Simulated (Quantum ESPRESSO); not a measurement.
# Angle-resolved view of monolayer SnO, part 3 of 6

Wanted: the bands by layer, the work function or ionisation potential, and valence spectra of monolayer SnO.

Quantum ESPRESSO 7.5; DFT, PBEsol, plane waves, ultrasoft GBRV pseudopotentials, scalar-relativistic (the session's first sound run).

So far, gap on the k-mesh (eV): step 2 (relaxing the atoms) 2.54; step 3 (self-consistent run) 2.58.

### Step 5. Projected DOS and spectra

projwfc.x splits the states by atom and shell, which the spectra need, since each shell has its own cross section.

projwfc.in reads:

```
&projwfc
  prefix = 'pes'
  outdir = './tmp'
  filpdos = 'pes'
  ngauss = 0
  degauss = 0.00882
  DeltaE = 0.05
  Emin = -30.39
  Emax = 11.61
/
```

Launch:

```bash
> OMP_NUM_THREADS=1 mpirun -n 4 projwfc.x -in projwfc.in > projwfc.out
```

The log of the run:

```text
[banner, memory and clock lines left out]
Program PROJWFC v.7.5 starts

          URL

     ./tmp/pes.save/

     IMPORTANT: XC functional enforced from input :
     Exchange-correlation= PBESOL
                           (   1   4  10   8   0   0   0)
     Any further DFT definition will be discarded
     Please, verify this is what you really want

     negative rho (up, down):  2.253E-04 0.000E+00

     Gaussian broadening (read from input): ngauss,degauss=   0    0.008820

     Calling projwave ....
     one sub-group per band group will be used

     linear algebra parallelized on   4 procs

  Problem Sizes
  natomwfc =           26
  nx       =           13
  nbnd     =           28
  nkstot   =           34
  npwx     =         1867
  nkb      =           62

     Atomic states used for projection
     (read from pseudopotential files):

     state #   1: atom   1 (Sn ), wfc  1 (l=2 m= 1)
     state #   2: atom   1 (Sn ), wfc  1 (l=2 m= 2)
     state #   3: atom   1 (Sn ), wfc  1 (l=2 m= 3)
     state #   4: atom   1 (Sn ), wfc  1 (l=2 m= 4)
     state #   5: atom   1 (Sn ), wfc  1 (l=2 m= 5)
     state #   6: atom   1 (Sn ), wfc  2 (l=0 m= 1)
     state #   7: atom   1 (Sn ), wfc  3 (l=1 m= 1)
     state #   8: atom   1 (Sn ), wfc  3 (l=1 m= 2)
     state #   9: atom   1 (Sn ), wfc  3 (l=1 m= 3)
     state #  10: atom   2 (O  ), wfc  1 (l=0 m= 1)
     state #  11: atom   2 (O  ), wfc  2 (l=1 m= 1)
     state #  12: atom   2 (O  ), wfc  2 (l=1 m= 2)
     state #  13: atom   2 (O  ), wfc  2 (l=1 m= 3)
     state #  14: atom   3 (O  ), wfc  1 (l=0 m= 1)
     state #  15: atom   3 (O  ), wfc  2 (l=1 m= 1)
     state #  16: atom   3 (O  ), wfc  2 (l=1 m= 2)
     state #  17: atom   3 (O  ), wfc  2 (l=1 m= 3)
     state #  18: atom   4 (Sn ), wfc  1 (l=2 m= 1)
     state #  19: atom   4 (Sn ), wfc  1 (l=2 m= 2)
     state #  20: atom   4 (Sn ), wfc  1 (l=2 m= 3)
     state #  21: atom   4 (Sn ), wfc  1 (l=2 m= 4)
     state #  22: atom   4 (Sn ), wfc  1 (l=2 m= 5)
     state #  23: atom   4 (Sn ), wfc  2 (l=0 m= 1)
     state #  24: atom   4 (Sn ), wfc  3 (l=1 m= 1)
     state #  25: atom   4 (Sn ), wfc  3 (l=1 m= 2)
     state #  26: atom   4 (Sn ), wfc  3 (l=1 m= 3)

 k =   0.0000000000  0.0000000000  0.0000000000
==== e(   1) =   -22.10689 eV ====
     psi = 0.446*[#   4]+0.435*[#  21]+0.051*[#  10]+0.051*[#  14]+0.008*[#   5]
          +0.008*[#  22]
    |psi|^2 = 1.000
==== e(   2) =   -21.73991 eV ====
     psi = 0.293*[#   3]+0.268*[#  20]+0.224*[#   2]+0.205*[#  19]+0.002*[#  12]
          +0.003*[#  16]+0.002*[#  13]+0.002*[#  17]
    |psi|^2 = 1.000
==== e(   3) =   -21.72711 eV ====
     psi = 0.493*[#  21]+0.481*[#   4]+0.009*[#  22]+0.009*[#   5]+0.004*[#  11]
          +0.004*[#  15]
    |psi|^2 = 1.000
==== e(   4) =   -21.68220 eV ====
     psi = 0.600*[#   5]+0.360*[#  22]+0.011*[#   4]+0.010*[#  18]+0.007*[#  21]
          +0.004*[#  10]+0.004*[#  14]+0.001*[#   1]
    |psi|^2 = 1.000
==== e(   5) =   -21.66908 eV ====
     psi = 0.338*[#   1]+0.286*[#  22]+0.260*[#  18]+0.105*[#   5]+0.005*[#  21]
          +0.002*[#   4]
    |psi|^2 = 1.000
==== e(   6) =   -21.65380 eV ====
     psi = 0.315*[#   2]+0.247*[#  19]+0.241*[#   3]+0.188*[#  20]+0.003*[#  13]
          +0.002*[#  17]+0.002*[#  16]+0.002*[#  12]
    |psi|^2 = 1.000
==== e(   7) =   -21.61336 eV ====
     psi = 0.650*[#   1]+0.143*[#  18]+0.128*[#  22]+0.064*[#   5]+0.004*[#  10]
          +0.004*[#  14]+0.002*[#  21]+0.001*[#   4]+0.001*[#   6]
    |psi|^2 = 1.000
==== e(   8) =   -21.60966 eV ====
     psi = 0.576*[#  18]+0.208*[#   5]+0.203*[#  22]+0.004*[#   4]+0.004*[#  21]
          +0.002*[#  10]+0.002*[#  14]
    |psi|^2 = 1.000
==== e(   9) =   -21.60395 eV ====
     psi = 0.316*[#  19]+0.248*[#   2]+0.242*[#  20]+0.190*[#   3]+0.001*[#  12]
          +0.001*[#  16]+0.001*[#  17]
    |psi|^2 = 1.000
==== e(  10) =   -21.60248 eV ====
     psi = 0.295*[#  20]+0.270*[#   3]+0.226*[#  19]+0.207*[#   2]
    |psi|^2 = 1.000
==== e(  11) =   -20.32397 eV ====
     psi = 0.350*[#  10]+0.350*[#  14]+0.080*[#  23]+0.079*[#   6]+0.057*[#   7]
          +0.057*[#  24]+0.008*[#  18]+0.008*[#   1]+0.004*[#   5]+0.005*[#  22]

    |psi|^2 = 0.998
==== e(  12) =   -17.52489 eV ====
     psi = 0.447*[#  10]+0.447*[#  14]+0.051*[#  21]+0.050*[#   4]
    |psi|^2 = 0.997
==== e(  13) =    -8.63134 eV ====
     psi = 0.266*[#   6]+0.264*[#  23]+0.214*[#  11]+0.214*[#  15]+0.018*[#   7]
          +0.018*[#  24]+0.001*[#   1]+0.001*[#  18]
    |psi|^2 = 0.997
==== e(  14) =    -6.51666 eV ====
     psi = 0.230*[#  17]+0.229*[#  13]+0.175*[#  12]+0.175*[#  16]+0.051*[#  25]
          +0.051*[#   8]+0.039*[#  26]+0.039*[#   9]+0.002*[#   2]+0.002*[#  19]
          +0.002*[#   3]+0.002*[#  20]
    |psi|^2 = 0.996
==== e(  15) =    -6.23168 eV ====
     psi = 0.214*[#  12]+0.214*[#  16]+0.164*[#  17]+0.164*[#  13]+0.065*[#  26]
          +0.065*[#   9]+0.050*[#  25]+0.050*[#   8]+0.002*[#   3]+0.002*[#  20]
          +0.002*[#   2]+0.002*[#  19]
    |psi|^2 = 0.994
==== e(  16) =    -5.33218 eV ====
     psi = 0.406*[#  23]+0.406*[#   6]+0.048*[#  10]+0.048*[#  14]+0.041*[#   7]
          +0.041*[#  24]
    |psi|^2 = 0.991
[...]
psi = 0.258*[#  16]+0.257*[#  12]+0.197*[#  13]+0.196*[#  17]+0.023*[#   8]
          +0.023*[#  25]+0.017*[#   9]+0.017*[#  26]+0.001*[#   2]+0.001*[#  19]

[...]
psi = 0.489*[#  11]+0.489*[#  15]+0.004*[#   4]+0.004*[#  21]
[...]
psi = 0.270*[#  13]+0.269*[#  17]+0.206*[#  16]+0.206*[#  12]+0.012*[#   9]
          +0.012*[#  26]+0.009*[#   8]+0.009*[#  25]
[...]
+0.103*[#   6]
[...]
+0.010*[#  23]
[...]
+0.043*[#  15]
[...]
psi = 0.014*[#   7]+0.014*[#  24]+0.003*[#  10]+0.003*[#  14]
[...]
+0.010*[#  17]+0.008*[#  16]+0.008*[#  12]
[...]
psi = 0.008*[#  24]+0.008*[#   7]+0.001*[#  11]+0.001*[#  15]
[...]
+0.018*[#  12]+0.014*[#  13]+0.014*[#  17]
[...]
psi = 0.016*[#   7]+0.016*[#  24]+0.003*[#  10]+0.003*[#  14]
[...]
psi = 0.004*[#  11]+0.004*[#  15]+0.002*[#   6]+0.002*[#  23]
[...]
k =   0.0000000000  0.1261329257  0.0000000000
[...]
+0.024*[#  20]+0.007*[#   5]+0.007*[#  22]
[...]
+0.008*[#   5]+0.003*[#  22]+0.003*[#  12]+0.002*[#  16]+0.002*[#   1]
          +0.002*[#  13]+0.002*[#  21]+0.001*[#  17]
[...]
+0.008*[#  18]+0.008*[#   1]+0.007*[#  22]+0.006*[#  10]+0.005*[#  14]
[...]
+0.064*[#   9]+0.025*[#  25]+0.025*[#   8]+0.013*[#  11]+0.013*[#  15]
[...]
+0.002*[#  20]+0.001*[#   2]+0.001*[#  19]
[...]
+0.001*[#  20]
[...]
+0.003*[#  11]+0.003*[#  15]+0.003*[#   8]+0.003*[#  25]
[...]
+0.003*[#  14]
[...]
+0.001*[#  24]
[...]
+0.001*[#  14]
[...]
+0.108*[#   6]+0.002*[#  17]+0.002*[#  13]
[...]
+0.027*[#  17]+0.014*[#   6]+0.013*[#  23]
[...]
+0.001*[#  12]+0.001*[#  16]
[...]
+0.001*[#  16]
[...]
+0.002*[#  14]+0.002*[#  23]
[...]
psi = 0.012*[#  24]+0.012*[#   7]
[...]
+0.001*[#   6]+0.001*[#  10]+0.001*[#  23]+0.001*[#  14]
[...]
+0.009*[#  16]+0.009*[#  25]+0.004*[#  14]+0.004*[#  10]
[...]
+0.003*[#  13]+0.003*[#  10]+0.002*[#  14]
[...]
k =   0.0000000000  0.2522658514  0.0000000000
[...]
+0.002*[#  12]+0.002*[#   1]+0.001*[#  13]+0.001*[#  17]
[...]
+0.003*[#  15]+0.002*[#  10]+0.002*[#  11]+0.001*[#  18]
[...]
+0.046*[#   4]+0.039*[#  20]+0.034*[#   1]+0.031*[#   2]
[...]
+0.001*[#  17]
[...]
+0.002*[#  13]+0.002*[#  17]
[...]
+0.002*[#  12]+0.002*[#  16]+0.002*[#   9]+0.002*[#  26]
[...]
+0.001*[#  20]+0.001*[#  24]
[...]
+0.001*[#  16]+0.001*[#  20]
[...]
+0.003*[#   4]+0.003*[#  21]+0.001*[#   8]+0.001*[#  25]
[...]
+0.006*[#   8]+0.006*[#  25]
[...]
+0.014*[#   8]+0.013*[#  25]
[...]
+0.005*[#  12]+0.004*[#  16]+0.004*[#  11]+0.003*[#  15]
[...]
+0.003*[#  11]+0.003*[#  15]
[...]
+0.005*[#  13]+0.005*[#  17]
[...]
+0.001*[#  24]+0.001*[#   7]
[...]
k =   0.0000000000  0.3783987771  0.0000000000
[...]
+0.002*[#  18]+0.001*[#   1]
[...]
+0.002*[#  13]+0.001*[#  21]
[...]
+0.024*[#   5]+0.019*[#  21]+0.007*[#   4]+0.001*[#   3]
[...]
+0.012*[#  21]+0.012*[#   4]+0.005*[#  13]+0.005*[#  17]
[...]
+0.005*[#   7]+0.005*[#  24]+0.004*[#  13]+0.004*[#  17]
[...]
k =   0.0000000000 -0.5045317028  0.0000000000
[...]
psi = 0.721*[#   8]+0.104*[#  16]
[...]
psi = 0.720*[#  25]+0.104*[#  12]
[...]
k =   0.1250000000 -0.0168671254  0.0000000000
[...]
psi = 0.012*[#  24]+0.012*[#   7]
[...]
k =   0.1250000000  0.1092658003  0.0000000000
[...]
psi = 0.294*[#  20]+0.271*[#   3]+0.225*[#  19]+0.207*[#   2]
[...]
psi = 0.016*[#  24]+0.016*[#   7]
[...]
k =   0.1250000000  0.2353987260  0.0000000000
[...]
k =   0.1250000000  0.3615316517  0.0000000000
[...]
k =   0.1250000000 -0.5213988283  0.0000000000
[...]
k =   0.1250000000 -0.3952659026  0.0000000000
[...]
k =   0.1250000000 -0.2691329769  0.0000000000
[...]
k =   0.1250000000 -0.1430000512  0.0000000000
[...]
k =   0.2500000000 -0.0337342509  0.0000000000
[...]
+0.003*[#   5]+0.003*[#  18]+0.003*[#  22]
[...]
[... cut ...]
*[#  12]+0.003*[#  16]+0.003*[#  22]+0.002*[#   1]+0.002*[#  18]
[...]
+0.001*[#   3]+0.001*[#  10]+0.001*[#  20]
[...]
k =   0.3750000000 -0.0506013763  0.0000000000
[...]
+0.002*[#  18]+0.001*[#   1]
[...]
+0.002*[#   6]+0.001*[#   4]+0.001*[#  21]
[...]
+0.003*[#  23]+0.002*[#   4]+0.002*[#  21]
[...]
+0.002*[#  24]+0.002*[#   3]+0.002*[#  20]
[...]
+0.018*[#  13]+0.018*[#  17]+0.001*[#   9]+0.001*[#  26]
[...]
+0.007*[#  24]+0.006*[#   7]+0.002*[#  12]
[...]
+0.008*[#   7]+0.008*[#  24]+0.004*[#  23]+0.003*[#   6]
[...]
+0.001*[#   9]
[...]
+0.003*[#   6]+0.003*[#  23]+0.002*[#  11]+0.002*[#  15]
[...]
+0.001*[#  10]+0.001*[#  14]
[...]
k =   0.3750000000  0.0755315494  0.0000000000
[...]
+0.003*[#   8]+0.003*[#  25]+0.001*[#   9]+0.001*[#  26]
[...]
+0.001*[#  17]
[...]
+0.001*[#  13]
[...]
+0.001*[#  17]
[...]
+0.035*[#   4]+0.011*[#  21]+0.004*[#   3]+0.001*[#   2]
[...]
+0.002*[#   8]+0.002*[#  25]
[...]
+0.005*[#   7]+0.005*[#  24]+0.005*[#   9]+0.005*[#  26]
[...]
+0.005*[#   6]
[...]
+0.002*[#  20]
[...]
+0.001*[#  10]+0.001*[#  14]+0.002*[#  21]
[...]
+0.011*[#  16]
[...]
+0.007*[#  11]+0.006*[#  15]
[...]
psi = 0.159*[#  23]+0.156*[#   6]+0.150*[#  24]+0.147*[#   7]+0.144*[#  15]
[...]
+0.002*[#  13]+0.002*[#  17]
    |psi|^2 = 0.987
==== e(  21) =     1.94744 eV ====
     psi = 0.331*[#   8]+0.288*[#  25]+0.080*[#  15]+0.072*[#  11]+0.026*[#   6]
          +0.025*[#  23]+0.024*[#  14]+0.021*[#  10]+0.006*[#  24]+0.005*[#   7]
          +0.002*[#  17]+0.002*[#  13]
    |psi|^2 = 0.885
==== e(  22) =     2.09951 eV ====
     psi = 0.290*[#  25]+0.248*[#   8]+0.066*[#  16]+0.066*[#  12]+0.031*[#  11]
          +0.025*[#  10]+0.024*[#  15]+0.022*[#  14]+0.021*[#   9]+0.021*[#  26]
          +0.010*[#   7]+0.009*[#  24]+0.005*[#  23]+0.004*[#   6]
    |psi|^2 = 0.843
==== e(  23) =     3.83298 eV ====
     psi = 0.230*[#   7]+0.211*[#  24]+0.086*[#  16]+0.082*[#  12]+0.037*[#   6]
          +0.033*[#  23]+0.023*[#  14]+0.023*[#  10]+0.011*[#  13]+0.010*[#  17]
          +0.004*[#   9]+0.003*[#  26]
    |psi|^2 = 0.753
==== e(  24) =     3.99502 eV ====
     psi = 0.218*[#  24]+0.198*[#   7]+0.066*[#  23]+0.061*[#   6]+0.037*[#   9]
          +0.037*[#  26]+0.029*[#  12]+0.025*[#  16]+0.022*[#  25]+0.022*[#   8]
          +0.020*[#  15]+0.020*[#  17]+0.020*[#  11]+0.019*[#  13]
    |psi|^2 = 0.796
==== e(  25) =     4.84578 eV ====
     psi = 0.404*[#   9]+0.389*[#  26]+0.037*[#  13]+0.035*[#  17]+0.010*[#  11]
          +0.009*[#  15]+0.006*[#  10]+0.006*[#  14]+0.004*[#   7]+0.003*[#  24]
          +0.003*[#  23]+0.002*[#   6]
    |psi|^2 = 0.909
==== e(  26) =     5.17038 eV ====
     psi = 0.187*[#  26]+0.186*[#   9]+0.074*[#   7]+0.063*[#  24]+0.020*[#  16]
          +0.019*[#  17]+0.018*[#  13]+0.016*[#  12]+0.016*[#  25]+0.015*[#   8]
          +0.014*[#  11]+0.014*[#  15]+0.006*[#   6]+0.005*[#  23]+0.003*[#  10]
          +0.002*[#  14]
    |psi|^2 = 0.659
==== e(  27) =     5.18818 eV ====
     psi = 0.040*[#  24]+0.029*[#   7]+0.016*[#  26]+0.012*[#  12]+0.009*[#  16]
          +0.005*[#   9]+0.004*[#  23]+0.004*[#  14]+0.003*[#   6]+0.003*[#  10]
          +0.003*[#  15]+0.002*[#   8]+0.001*[#  11]
    |psi|^2 = 0.133
==== e(  28) =     5.65933 eV ====
     psi = 0.123*[#  26]+0.
```

Elapsed: 1.1 s, on 4 MPI ranks of Arm Neoverse V2, shared host; 4.4 s of CPU time.

This step gave:

- zero of energy: valence-band maximum
- gap from the DOS mesh: 2.576 eV
- share of occupied states in no projected shell: 0.0033 of the occupied states in the window

The DOS has structure finer than the step of the table below, so its rows give means over 2 eV, whole bins alone (the curve runs from -21.0 to 6.19 eV). Peaks (eV: height): total -20.2: 63.0; O 2p -7.1: 2.14, -4.8: 2.37, -4.0: 2.32, -2.4: 2.56; Sn 5s -7.1: 2.12, -6.3: 0.811, -0.5: 0.908, -0.2: 1.12; Sn 5p 3.1: 2.33, 4.1: 1.53, 5.4: 2.92, 5.8: 2.27; O 2s -20.6: 1.34, -17.3: 1.87, -16.8: 1.85, -16.4: 1.39.

Table of DOS by E, zero at the valence-band maximum; means over each step; values in states/eV/cell:

```tsv
E (eV)	total	O 2p	Sn 5s	Sn 5p	O 2s	Sn 4d
-20	10.0	0.0253	0.00806	0.0271	0.201	9.74
-18	1.22	0.00815	0.0741	0.153	0.836	0.144
-16	0.780	0.00284	0.00530	0.0555	0.627	0.0882
-14	0	0	0	0	0	0
-12	0	0	0	0	0	0
-10	0	0	0	0	0	0
-8	0.846	0.424	0.384	0.0243	0.00830	0.00219
-6	1.19	0.640	0.409	0.0895	0.0453	0.00357
-4	2.39	1.68	0.184	0.453	0.0479	0.0106
-2	2.01	1.40	0.239	0.331	0.0212	0.00670
0	1.55	0.734	0.392	0.404	0.00215	0.00128
2	0.396	0.0315	0.0106	0.284	0.0318	2.1e-4
4	2.17	0.286	0.115	1.33	0.112	0.00151
```

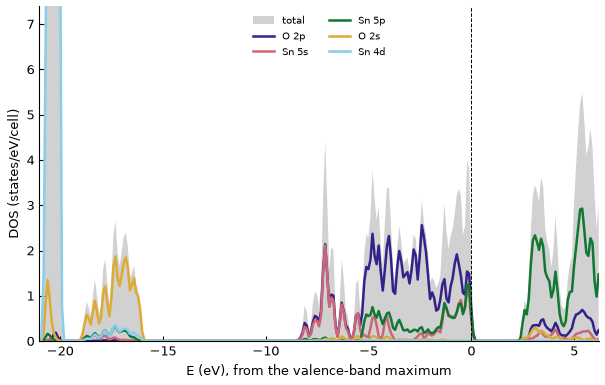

DOS, plotted against E. The peaks of deep states run off the scale.

Simulated valence spectra by photon energy, shown to 13 eV, since a deeper line would dwarf them at some energies; the 100 % can be that line's tail at the edge; this run's widths, added to any smearing of the DOS itself: Gaussian 0.15 eV, Lorentzian 0.1 eV plus 0.05 an eV of depth. Intensity against binding energy, zero at the valence-band maximum; values in % of the maximum within 13 eV:

```tsv
binding energy (eV)	21.2 eV	40.8 eV	60 eV	1486.7 eV	5950 eV
0	46.1	41.1	41.2	59.8	58.6
2	64.9	64.4	64.9	32.4	22.2
4	90.2	88.1	88.9	54.0	38.1
6	22.4	24.1	27.2	34.6	30.2
8	14.9	16.2	20.1	26.8	22.2
10	1.14	2.36	7.93	13.5	4.18
12	-	2.40	11.1	19.9	5.14
```

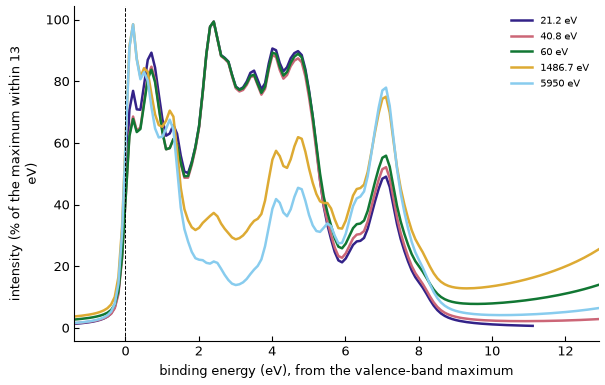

Intensity, plotted against binding energy.

Maxima picked by a test of local sharpness, so broad peaks and shoulders can be missing; peaks within 0.45 eV of a curve's cut are left out. Valence peaks, by row, the first 40 of 43 rows:

```tsv
photon energy (eV)	binding energy (eV)	height (% of the maximum within 13 eV)	main shell	its share (%)
21.2	7.083	49.38	O 2p	98.48
21.2	4.733	89.8	O 2p	91.7
21.2	4.033	91.22	O 2p	92.44
21.2	3.483	83.78	O 2p	93.92
21.2	2.383	100	O 2p	96.34
21.2	1.333	66	O 2p	87
21.2	0.6833	89.63	O 2p	89.37
21.2	0.1833	77.74	O 2p	81.82
40.8	20.23	323.1	Sn 4d	98.5
40.8	7.083	52.48	O 2p	94.21
40.8	4.733	87.46	O 2p	95.72
40.8	4.033	89.05	O 2p	96.26
40.8	3.483	82.14	O 2p	97.39
40.8	2.383	100	O 2p	97.95
40.8	1.333	61.63	O 2p	94.73
40.8	0.6833	84.88	O 2p	95.94
40.8	0.1833	69.17	O 2p	93.48
60	20.23	1977	Sn 4d	99.64
60	7.083	56.21	O 2p	84.6
60	4.733	88.99	O 2p	90.48
60	4.033	89.9	O 2p	91.71
60	3.483	82.5	O 2p	93.27
60	2.383	100	O 2p	94.2
60	1.333	61.63	O 2p	91.1
60	0.6833	83.9	O 2p	93.35
60	0.1833	68.35	O 2p	90.99
1487	20.23	3436	Sn 4d	99.3
1487	7.083	75.56	Sn 5s	76.05
1487	4.733	62.26	Sn 5s	32.65
1487	4.133	57.54	Sn 5s	32.11
1487	2.433	37.35	Sn 5p	24.86
1487	1.233	71.05	Sn 5s	52.54
1487	0.5333	84.96	Sn 5s	55.63
1487	0.1833	100	Sn 5s	54.93
5950	20.23	774	Sn 4d	98.75
5950	7.083	78.56	Sn 5s	93.97
5950	5.533	34.03	Sn 5s	79.77
5950	4.733	45.83	Sn 5s	57
5950	4.133	42.03	Sn 5s	56.49
5950	2.433	21.67	Sn 5s	49.66
```

The intensity has structure finer than the step of the table below, so its rows give means over 1 eV, whole bins alone (the curve runs from -21.0 to 1.39 eV). Peaks (eV: height): O K -7.0: 48.9, -2.5: 99.9, -0.7: 80.7; O K, E along x -7.0: 49.0, -4.8: 82.6, -2.4: 113; O K, E along y -7.0: 49.5, -4.8: 82.4, -2.4: 102, -0.8: 110; O K, E along z -7.0: 48.1, -4.0: 135, -0.2: 109.

Shapes are the site's partial DOS without matrix elements, which overweights lines from ligand s bands. The intensity by emission energy less the core level's binding energy, zero at the valence-band maximum; means over each step; values in % of the unpolarised maximum:

```tsv
emission energy less the core level's binding energy (eV)	O K	O K, E along x	O K, E along y	O K, E along z
-20	1.31	1.41	1.39	1.13
-19	0.619	0.705	0.711	0.443
-18	0.632	0.798	0.836	0.264
-17	0.636	0.799	0.862	0.246
-16	0.417	0.487	0.510	0.256
-15	0.347	0.376	0.376	0.289
-14	0.389	0.413	0.406	0.348
-13	0.481	0.510	0.497	0.437
-12	0.638	0.682	0.658	0.575
-11	0.921	1.000	0.955	0.808
-10	1.54	1.73	1.62	1.26
-9	3.96	4.99	4.40	2.48
-8	18.7	24.0	21.0	11.1
-7	43.4	45.1	45.0	40.0
-6	31.8	35.8	36.1	23.5
-5	73.1	70.7	71.3	77.5
-4	90.1	69.9	68.4	132
-3	91.6	86.5	80.7	108
-2	78.0	96.1	90.8	47.3
-1	71.9	83.1	99.4	33.1
0	41.4	25.2	29.0	70.0
```

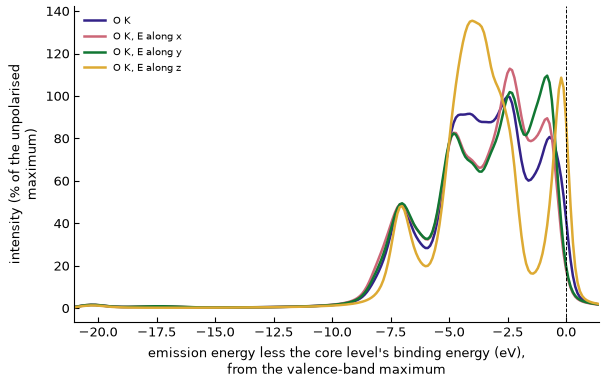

Intensity, plotted against emission energy less the core level's binding energy.

(Part 3 of 6 ends here.)

[Logs are printed without paths, hosts, clocks, repeated set-up lines and the standing remarks that a program may print on its own settings, such as how far it seeks lower states.]

[Hosts, paths, dates, database ids (printed as entryN), source tags and the programs' standing remarks are cut or masked in the printed files.]

[Maps of the electrostatic potential energy from the unnamed code leave out the sawtooth potential of an applied field or a dipole correction, so their vacuum need not be flat; work functions include it.]
